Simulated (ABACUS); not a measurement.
# Run report: Pd, single-point calculation at one volume of an equation of state (part 1 of 2)

System: Pd (1 atom in the cell).
Method: Kohn-Sham DFT of a periodic cell, SCAN, SG15 ONCV 1.2 PBE, no spin polarisation (ABACUS 3.10.1).

The structure derives from an entry of the Crystallography Open Database. It belongs to a series of runs on one base structure; here: volume scaled by 0.98.

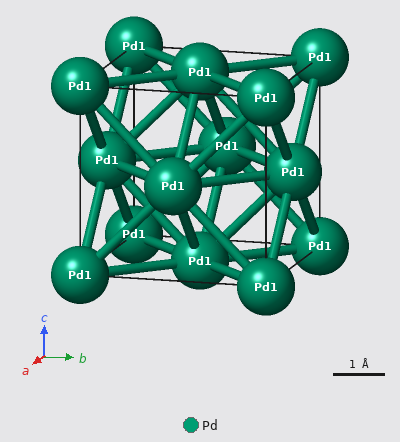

The structure as given in the input (ball-and-stick view of the cell 4 times as large as that of the calculation, set on its symmetry axes, seen slightly off an axis; atoms are numbered from 1 in the order of the input).

## Input file
```python
"""ABACUS run from a structure file: ASE reads it, the script writes STRU, KPT and INPUT."""
import re
import subprocess
import spglib
from ase import Atoms
from ase.io import read
from ase.units import Bohr

atoms = read("Pd.cif")
cell, frac, numbers = spglib.standardize_cell((atoms.cell[:], atoms.get_scaled_positions(), atoms.numbers), to_primitive=True, symprec=1e-4)
atoms = Atoms(numbers=numbers, cell=cell, scaled_positions=frac, pbc=True)  # the primitive cell
atoms = atoms[(-atoms.numbers).argsort(kind="stable")]  # ABACUS lists atoms element by element
pseudo = {'Pd': 'Pd_ONCV_PBE-1.2.upf'}
orbital = {'Pd': 'Pd_confined-atom_7au_2s2p2d1f.orb'}
magmoms = None
kmesh = [9, 9, 9]
params = {
    'suffix': 'Pd',
    'calculation': 'scf',
    'basis_type': 'lcao',
    'pseudo_dir': './',
    'orbital_dir': './',
    'symmetry': 1,
    'dft_functional': 'scan',
    'ecutwfc': 100,
    'pseudo_rcut': 10,
    'nspin': 1,
    'nbands': 13,
    'ks_solver': 'scalapack_gvx',
    'smearing_method': 'fd',
    'smearing_sigma': 0.00367493,
    'scf_thr': 1e-07,
    'scf_nmax': 100,
    'mixing_type': 'broyden',
    'mixing_beta': 0.7,
    'cal_force': 1,
    'cal_stress': 1,
    'mixing_tau': 1,
    'out_mul': 1,
}

symbols = atoms.get_chemical_symbols()
elements = list(dict.fromkeys(symbols))
lines = ["ATOMIC_SPECIES"] + [f"{e} {atoms.get_masses()[symbols.index(e)]:.4f} {pseudo[e]}" for e in elements]
if orbital:
    lines += ["", "NUMERICAL_ORBITAL"] + [orbital[e] for e in elements]
lines += ["", "LATTICE_CONSTANT", f"{1 / Bohr:.10f}", "", "LATTICE_VECTORS"]
lines += [" ".join(f"{x:.10f}" for x in v) for v in atoms.cell]
lines += ["", "ATOMIC_POSITIONS", "Direct"]
for e in elements:
    lines += ["", e, "0.0", str(symbols.count(e))]
    for i, p in enumerate(atoms.get_scaled_positions(wrap=False)):
        if symbols[i] == e:
            mag = "" if magmoms is None else " mag " + " ".join(str(x) for x in (magmoms[i] if isinstance(magmoms[i], list) else [magmoms[i]]))
            lines.append(" ".join(f"{x:.10f}" for x in p) + " 1 1 1" + mag)
open("STRU", "w").write("\n".join(lines) + "\n")
open("KPT", "w").write("K_POINTS\n0\nGamma\n%d %d %d 0 0 0\n" % tuple(kmesh))
open("INPUT", "w").write("INPUT_PARAMETERS\n" + "".join(f"{k:<20s}{v}\n" for k, v in params.items()))

done = subprocess.run(['mpirun', '-np', '4', 'abacus'])
if done.returncode:
    raise SystemExit(done.returncode)
log = open("OUT.Pd/running_scf.log").read()
print("final energy (eV):", re.findall(r"FINAL_ETOT_IS (\S+)", log))
```

## File Pd.cif
```
data_Pd
_cell_length_a 3.86687170
_cell_length_b 3.86687170
_cell_length_c 3.86687170
_cell_angle_alpha 90.00000000
_cell_angle_beta 90.00000000
_cell_angle_gamma 90.00000000
_space_group_name_H-M_alt 'Fm-3m'
_space_group_name_Hall '-F 4 2 3'
_space_group_IT_number 225
loop_
_space_group_symop_operation_xyz
'x,y,z'
'-x,-y,-z'
'-y,x,z'
'y,-x,-z'
'-x,-y,z'
'x,y,-z'
'y,-x,z'
'-y,x,-z'
'x,-y,-z'
'-x,y,z'
'-y,-x,-z'
'y,x,z'
'-x,y,-z'
'x,-y,z'
'y,x,-z'
'-y,-x,z'
'z,x,y'
'-z,-x,-y'
'z,-y,x'
'-z,y,-x'
'z,-x,-y'
'-z,x,y'
'z,y,-x'
'-z,-y,x'
'-z,x,-y'
'z,-x,y'
'-z,-y,-x'
'z,y,x'
'-z,-x,y'
'z,x,-y'
'-z,y,x'
'z,-y,-x'
'y,z,x'
'-y,-z,-x'
'x,z,-y'
'-x,-z,y'
'-y,z,-x'
'y,-z,x'
'-x,z,y'
'x,-z,-y'
'-y,-z,x'
'y,z,-x'
'-x,-z,-y'
'x,z,y'
'y,-z,-x'
'-y,z,x'
'x,-z,y'
'-x,z,-y'
'x,y+1/2,z+1/2'
'-x,-y+1/2,-z+1/2'
'-y,x+1/2,z+1/2'
'y,-x+1/2,-z+1/2'
'-x,-y+1/2,z+1/2'
'x,y+1/2,-z+1/2'
'y,-x+1/2,z+1/2'
'-y,x+1/2,-z+1/2'
'x,-y+1/2,-z+1/2'
'-x,y+1/2,z+1/2'
'-y,-x+1/2,-z+1/2'
'y,x+1/2,z+1/2'
'-x,y+1/2,-z+1/2'
'x,-y+1/2,z+1/2'
'y,x+1/2,-z+1/2'
'-y,-x+1/2,z+1/2'
'z,x+1/2,y+1/2'
'-z,-x+1/2,-y+1/2'
'z,-y+1/2,x+1/2'
'-z,y+1/2,-x+1/2'
'z,-x+1/2,-y+1/2'
'-z,x+1/2,y+1/2'
'z,y+1/2,-x+1/2'
'-z,-y+1/2,x+1/2'
'-z,x+1/2,-y+1/2'
'z,-x+1/2,y+1/2'
'-z,-y+1/2,-x+1/2'
'z,y+1/2,x+1/2'
'-z,-x+1/2,y+1/2'
'z,x+1/2,-y+1/2'
'-z,y+1/2,x+1/2'
'z,-y+1/2,-x+1/2'
'y,z+1/2,x+1/2'
'-y,-z+1/2,-x+1/2'
'x,z+1/2,-y+1/2'
'-x,-z+1/2,y+1/2'
'-y,z+1/2,-x+1/2'
'y,-z+1/2,x+1/2'
'-x,z+1/2,y+1/2'
'x,-z+1/2,-y+1/2'
'-y,-z+1/2,x+1/2'
'y,z+1/2,-x+1/2'
'-x,-z+1/2,-y+1/2'
'x,z+1/2,y+1/2'
'y,-z+1/2,-x+1/2'
'-y,z+1/2,x+1/2'
'x,-z+1/2,y+1/2'
'-x,z+1/2,-y+1/2'
'x+1/2,y,z+1/2'
'-x+1/2,-y,-z+1/2'
'-y+1/2,x,z+1/2'
'y+1/2,-x,-z+1/2'
'-x+1/2,-y,z+1/2'
'x+1/2,y,-z+1/2'
'y+1/2,-x,z+1/2'
'-y+1/2,x,-z+1/2'
'x+1/2,-y,-z+1/2'
'-x+1/2,y,z+1/2'
'-y+1/2,-x,-z+1/2'
'y+1/2,x,z+1/2'
'-x+1/2,y,-z+1/2'
'x+1/2,-y,z+1/2'
'y+1/2,x,-z+1/2'
'-y+1/2,-x,z+1/2'
'z+1/2,x,y+1/2'
'-z+1/2,-x,-y+1/2'
'z+1/2,-y,x+1/2'
'-z+1/2,y,-x+1/2'
'z+1/2,-x,-y+1/2'
'-z+1/2,x,y+1/2'
'z+1/2,y,-x+1/2'
'-z+1/2,-y,x+1/2'
'-z+1/2,x,-y+1/2'
'z+1/2,-x,y+1/2'
'-z+1/2,-y,-x+1/2'
'z+1/2,y,x+1/2'
'-z+1/2,-x,y+1/2'
'z+1/2,x,-y+1/2'
'-z+1/2,y,x+1/2'
'z+1/2,-y,-x+1/2'
'y+1/2,z,x+1/2'
'-y+1/2,-z,-x+1/2'
'x+1/2,z,-y+1/2'
'-x+1/2,-z,y+1/2'
'-y+1/2,z,-x+1/2'
'y+1/2,-z,x+1/2'
'-x+1/2,z,y+1/2'
'x+1/2,-z,-y+1/2'
'-y+1/2,-z,x+1/2'
'y+1/2,z,-x+1/2'
'-x+1/2,-z,-y+1/2'
'x+1/2,z,y+1/2'
'y+1/2,-z,-x+1/2'
'-y+1/2,z,x+1/2'
'x+1/2,-z,y+1/2'
'-x+1/2,z,-y+1/2'
'x+1/2,y+1/2,z'
'-x+1/2,-y+1/2,-z'
'-y+1/2,x+1/2,z'
'y+1/2,-x+1/2,-z'
'-x+1/2,-y+1/2,z'
'x+1/2,y+1/2,-z'
'y+1/2,-x+1/2,z'
'-y+1/2,x+1/2,-z'
'x+1/2,-y+1/2,-z'
'-x+1/2,y+1/2,z'
'-y+1/2,-x+1/2,-z'
'y+1/2,x+1/2,z'
'-x+1/2,y+1/2,-z'
'x+1/2,-y+1/2,z'
'y+1/2,x+1/2,-z'
'-y+1/2,-x+1/2,z'
'z+1/2,x+1/2,y'
'-z+1/2,-x+1/2,-y'
'z+1/2,-y+1/2,x'
'-z+1/2,y+1/2,-x'
'z+1/2,-x+1/2,-y'
'-z+1/2,x+1/2,y'
'z+1/2,y+1/2,-x'
'-z+1/2,-y+1/2,x'
'-z+1/2,x+1/2,-y'
'z+1/2,-x+1/2,y'
'-z+1/2,-y+1/2,-x'
'z+1/2,y+1/2,x'
'-z+1/2,-x+1/2,y'
'z+1/2,x+1/2,-y'
'-z+1/2,y+1/2,x'
'z+1/2,-y+1/2,-x'
'y+1/2,z+1/2,x'
'-y+1/2,-z+1/2,-x'
'x+1/2,z+1/2,-y'
'-x+1/2,-z+1/2,y'
'-y+1/2,z+1/2,-x'
'y+1/2,-z+1/2,x'
'-x+1/2,z+1/2,y'
'x+1/2,-z+1/2,-y'
'-y+1/2,-z+1/2,x'
'y+1/2,z+1/2,-x'
'-x+1/2,-z+1/2,-y'
'x+1/2,z+1/2,y'
'y+1/2,-z+1/2,-x'
'-y+1/2,z+1/2,x'
'x+1/2,-z+1/2,y'
'-x+1/2,z+1/2,-y'
loop_
_atom_site_label
_atom_site_type_symbol
_atom_site_symmetry_multiplicity
_atom_site_Wyckoff_symbol
_atom_site_fract_x
_atom_site_fract_y
_atom_site_fract_z
_atom_site_occupancy
Pd1 Pd 4 a 0.0000000000 0.0000000000 0.0000000000 1
```

## File INPUT
```
INPUT_PARAMETERS
suffix              Pd
calculation         scf
basis_type          lcao
pseudo_dir          ./
orbital_dir         ./
symmetry            1
dft_functional      scan
ecutwfc             100
pseudo_rcut         10
nspin               1
nbands              13
ks_solver           scalapack_gvx
smearing_method     fd
smearing_sigma      0.00367493
scf_thr             1e-07
scf_nmax            100
mixing_type         broyden
mixing_beta         0.7
cal_force           1
cal_stress          1
mixing_tau          1
out_mul             1
```

## File STRU
```
ATOMIC_SPECIES
Pd 106.4200 Pd_ONCV_PBE-1.2.upf

NUMERICAL_ORBITAL
Pd_confined-atom_7au_2s2p2d1f.orb

LATTICE_CONSTANT
1.8897261258

LATTICE_VECTORS
0.0000000000 1.9334358500 1.9334358500
1.9334358500 0.0000000000 1.9334358500
1.9334358500 1.9334358500 0.0000000000

ATOMIC_POSITIONS
Direct

Pd
0.0
1
0.0000000000 0.0000000000 -0.0000000000 1 1 1
```

## File KPT
```
K_POINTS
0
Gamma
9 9 9 0 0 0
```

Machine: 4 threads of Intel Xeon (Sapphire Rapids), 16 GiB of memory available, shared host.

Launched with:
```bash
OMP_NUM_THREADS=1 python run_abacus.py > log
```

## The program's output
```
ABACUS v3.10.1

               Atomic-orbital Based Ab-initio Computation at UStc

 ------------------------------------------------------------------------------------

 READING GENERAL INFORMATION
                           global_out_dir = OUT.Pd/
                           global_in_card = INPUT
                               pseudo_dir = ./
                              orbital_dir = ./
                                    DSIZE = 4
                                    GSIZE = 1

 READING UNITCELL INFORMATION
                                    ntype = 1
                  lattice constant (Bohr) = 1.88973
              lattice constant (Angstrom) = 1

 READING ATOM TYPE 1
                               atom label = Pd
                      L=0, number of zeta = 2
                      L=1, number of zeta = 2
                      L=2, number of zeta = 2
                      L=3, number of zeta = 1
             number of atom for this type = 1

                        TOTAL ATOM NUMBER = 1
DIRECT COORDINATES
    atom                   x                   y                   z     mag                  vx                  vy                  vz
taud_Pd1            0.0000000000        0.0000000000        0.0000000000  0.0000        0.0000000000        0.0000000000        0.0000000000

                          Volume (Bohr^3) = 97.5474
                             Volume (A^3) = 14.455

 Lattice vectors: (Cartesian coordinate: in unit of a_0)
                   +0            +1.93344            +1.93344
             +1.93344                  +0            +1.93344
             +1.93344            +1.93344                  +0
 Reciprocal vectors: (Cartesian coordinate: in unit of 2 pi/a_0)
            -0.258607           +0.258607           +0.258607
            +0.258607           -0.258607           +0.258607
            +0.258607           +0.258607           -0.258607
 The esolver type has been set to : ksdft_lcao

                PAO radial cut off (Bohr) = 10

 Read in pseudopotential file is Pd_ONCV_PBE-1.2.upf
                     pseudopotential type = NC
          exchange-correlation functional = PBE
                 nonlocal core correction = 0
                        valence electrons = 18
                                     lmax = 2
                           number of zeta = 0
                     number of projectors = 6
                           L of projector = 0
                           L of projector = 0
                           L of projector = 1
                           L of projector = 1
                           L of projector = 2
                           L of projector = 2
 XC functional updated to : scan
          exchange-correlation functional = SCAN
     initial pseudo atomic orbital number = 0

 SETUP THE ELECTRONS NUMBER
            electron number of element Pd = 18
      total electron number of element Pd = 18
            AUTOSET number of electrons:  = 18
                           occupied bands = 9
                                   NLOCAL = 25
                                   NBANDS = 13
                                   NBANDS = 13
                                   NLOCAL = 25

%%%%%%%%%%%%%%%%%%%%%%%%%%%%%%%%%%%%%%%%%%%%%%%%%%%%%%%%%%%%%%%%%%%%%%%%%%%%%%%%%%%%%%%%%%%%%%%%%%%%%%%%%%
 Warning: the number of valence electrons in pseudopotential > 10 for Pd: [Kr] 4d10
 Pseudopotentials with additional electrons can yield (more) accurate outcomes, but may be less efficient.
 If you're confident that your chosen pseudopotential is appropriate, you can safely ignore this warning.
%%%%%%%%%%%%%%%%%%%%%%%%%%%%%%%%%%%%%%%%%%%%%%%%%%%%%%%%%%%%%%%%%%%%%%%%%%%%%%%%%%%%%%%%%%%%%%%%%%%%%%%%%%

 SETUP THE PLANE WAVE BASIS
 energy cutoff for charge/potential (unit:Ry) = 400
            fft grid for charge/potential = [ 36, 36, 36 ]
                        fft grid division = [ 3, 3, 3 ]
        big fft grid for charge/potential = [ 12, 12, 12 ]
                                     nbxx = 432
                                     nrxx = 11664

 SETUP PLANE WAVES FOR CHARGE/POTENTIAL
                    number of plane waves = 13323
                         number of sticks = 745

 PARALLEL PW FOR CHARGE/POTENTIAL
     PROC   COLUMNS(POT)             PW
        1            186           3330
        2            186           3330
        3            187           3333
        4            186           3330
 --------------- sum -------------------
        4            745          13323
                            number of |g| = 181
                                  max |g| = 36.047
                                  min |g| = 0.200633

----------- Double Check Mixing Parameters Begin ------------
mixing_type: broyden
mixing_beta: 0.7
mixing_gg0: 1
mixing_gg0_min: 0.1
mixing_ndim: 8
----------- Double Check Mixing Parameters End ------------

 LATTICE VECTORS: (CARTESIAN COORDINATE: IN UNIT OF A0)
                   +0            +1.93344            +1.93344
             +1.93344                  +0            +1.93344
             +1.93344            +1.93344                  +0
                       right hand lattice = 1
                                   NORM_A = 2.73429
                                   NORM_B = 2.73429
                                   NORM_C = 2.73429
                           ALPHA (DEGREE) = 60
                           BETA  (DEGREE) = 60
                           GAMMA (DEGREE) = 60

 The lattice vectors have been changed (STRU_SIMPLE.cif)

(for optimal symmetric configuration:)
                             BRAVAIS TYPE = 3
                     BRAVAIS LATTICE NAME = 03. Cubic F (face-centered)
                                    ibrav = 3
                                    IBRAV = 3
                                  BRAVAIS = FACE CENTERED CUBIC
                       LATTICE CONSTANT A = 3.86687
Original cell was already a primitive cell.
                        ROTATION MATRICES = 48
              PURE POINT GROUP OPERATIONS = 48
                   SPACE GROUP OPERATIONS = 48
                              POINT GROUP = O_h
               POINT GROUP IN SPACE GROUP = O_h

 SETUP K-POINTS
                                    nspin = 1
                   Input type of k points = Monkhorst-Pack(Gamma)
                                   nkstot = 729
                       right hand lattice = 1
(for reciprocal lattice: )
                             BRAVAIS TYPE = 2
                     BRAVAIS LATTICE NAME = 02. Cubic I (body-centered)
                                    ibrav = 2
                       right hand lattice = 1
(for k-lattice: )
                             BRAVAIS TYPE = 2
                     BRAVAIS LATTICE NAME = 02. Cubic I (body-centered)
                                    ibrav = 2
                       right hand lattice = 1
                        ROTATION MATRICES = 48
                               nkstot_ibz = 35
K-POINTS REDUCTION ACCORDING TO SYMMETRY
     IBZ    DIRECT_X    DIRECT_Y    DIRECT_Z  WEIGHT  ibz2bz
       1  0.00000000  0.00000000  0.00000000  0.0014       0
       2  0.11111111  0.11111111  0.11111111  0.0110       1
       3  0.22222222  0.22222222  0.22222222  0.0110       2
       4  0.33333333  0.33333333  0.33333333  0.0110       3
       5  0.44444444  0.44444444  0.44444444  0.0110       4
       6  0.11111111  0.11111111  0.00000000  0.0082      10
       7  0.22222222  0.22222222  0.11111111  0.0329      11
       8  0.33333333  0.33333333  0.22222222  0.0329      12
       9  0.44444444  0.44444444  0.33333333  0.0329      13
      10 -0.44444444  0.44444444  0.44444444  0.0329      14
      11  0.44444444  0.33333333  0.33333333  0.0329      15
      12  0.22222222  0.22222222  0.33333333  0.0329      16
      13  0.22222222  0.11111111  0.11111111  0.0165      17
      14  0.22222222  0.22222222  0.00000000  0.0082      20
      15  0.33333333  0.11111111  0.33333333  0.0329      21
      16  0.44444444  0.44444444  0.22222222  0.0329      22
      17 -0.33333333  0.44444444  0.44444444  0.0329      23
      18 -0.44444444  0.33333333  0.33333333  0.0329      24
      19  0.44444444  0.22222222  0.22222222  0.0165      25
      20  0.33333333  0.33333333  0.00000000  0.0082      30
      21  0.44444444  0.44444444  0.11111111  0.0329      31
      22 -0.22222222  0.44444444  0.44444444  0.0329      32
      23 -0.33333333  0.33333333  0.33333333  0.0165      33
      24  0.44444444  0.44444444  0.00000000  0.0082      40
      25 -0.11111111  0.44444444  0.44444444  0.0165      41
      26  0.33333333  0.11111111  0.22222222  0.0329     102
      27  0.44444444  0.33333333  0.22222222  0.0658     103
      28 -0.44444444  0.44444444  0.33333333  0.0658     104
      29  0.44444444  0.33333333  0.11111111  0.0329     112
      30 -0.44444444  0.44444444  0.22222222  0.0658     113
[... 5 further k points ...]

                               nkstot now = 35
[... K-POINTS DIRECT COORDINATES: 35 rows ...]

           k-point number in this process = 35
       minimum distributed K point number = 35
[... stars of the k points ...]

[... K-POINTS CARTESIAN COORDINATES: 35 rows ...]

[... K-POINTS DIRECT COORDINATES: 35 rows ...]
```
